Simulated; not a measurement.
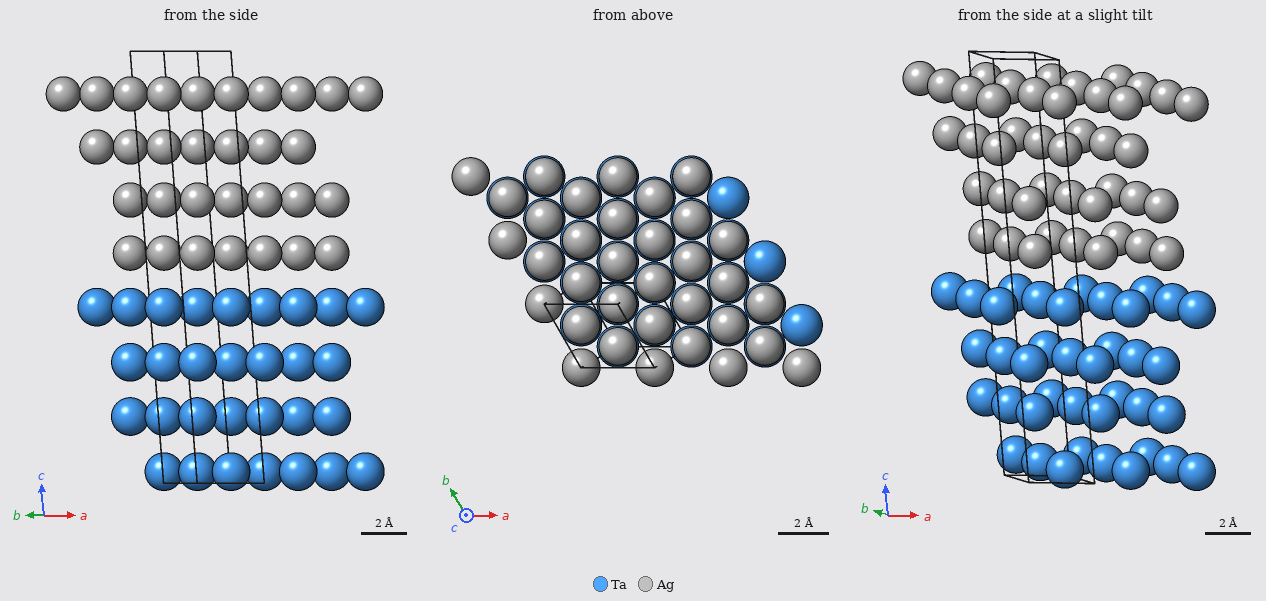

A spheres-only picture of a periodic stack of two materials, seen from the side, from above and from the side at a slight tilt; the box is the simulation cell in a reduced setting, and 3×3 cells are drawn in the plane (a layer on the cell's face shows at both ends).

Name the layers and the planes on which they meet.

Ta (1 1 1) (Fm-3m, 4 atoms) and Ag (1 1 1) (Fm-3m, 4 atoms).

Give the in-plane cell and the period of the stack.

The in-plane vectors are 2.99 and 2.99 Å long, those of Ta, to which Ag is strained; the stack repeats after 19.2 Å.

The atoms and the stacking vector were relaxed with DFT PBE, scalar-relativistic, plane waves, PAW, the in-plane cell held. The two parents, named as they started, are listed structures, not always the stable forms, and thin layers can change their stacking on relaxation.

Timing: the PBE cell relaxation behind this (8 atoms in its input) took 4.1 min of wall time on one thread of Intel Xeon Platinum 8375C (Ice Lake), with a peak memory of 0.96 GiB. The host was shared with other jobs. The program was a development build.
